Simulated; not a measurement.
# Electron–phonon coupling in Cu

Copper (Cu), cubic, space group Fm3̄m (No. 225), with a = 3.630 Å. Computed with PBE: phonons by linear response on 6 × 6 × 6 wavevectors and couplings interpolated to a 36 × 36 × 36 mesh, at the computed lattice constants.

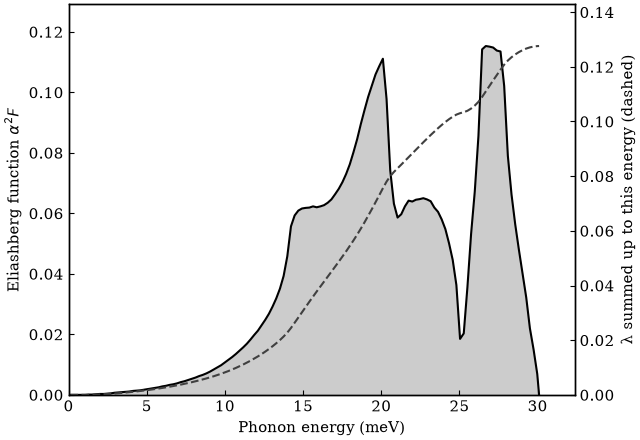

α²F counts the phonons at each energy, weighted by how strongly they scatter electrons at the Fermi level; λ is twice the integral of α²F(ω)/ω. The dashed line ends at λ = 0.13. Phonons under 19.0 meV supply half of it. The logarithmic mean of the phonon energies, weighted by the coupling, is 17.9 meV. The density of states at the Fermi level is 0.15 per eV, spin and cell. Halving the mesh of the coupling within this run changes λ by 2 %, so it is settled no better than that.

Cost of the run (DFPT phonons and electron-phonon coupling, PBE, Cu, 1 atom, k-mesh 24×24×24, cutoff 420 eV, q-mesh 6×6×6, dense mesh 36×36×36): 26 min of wall time on 4 threads of Arm Neoverse V1, shared host.
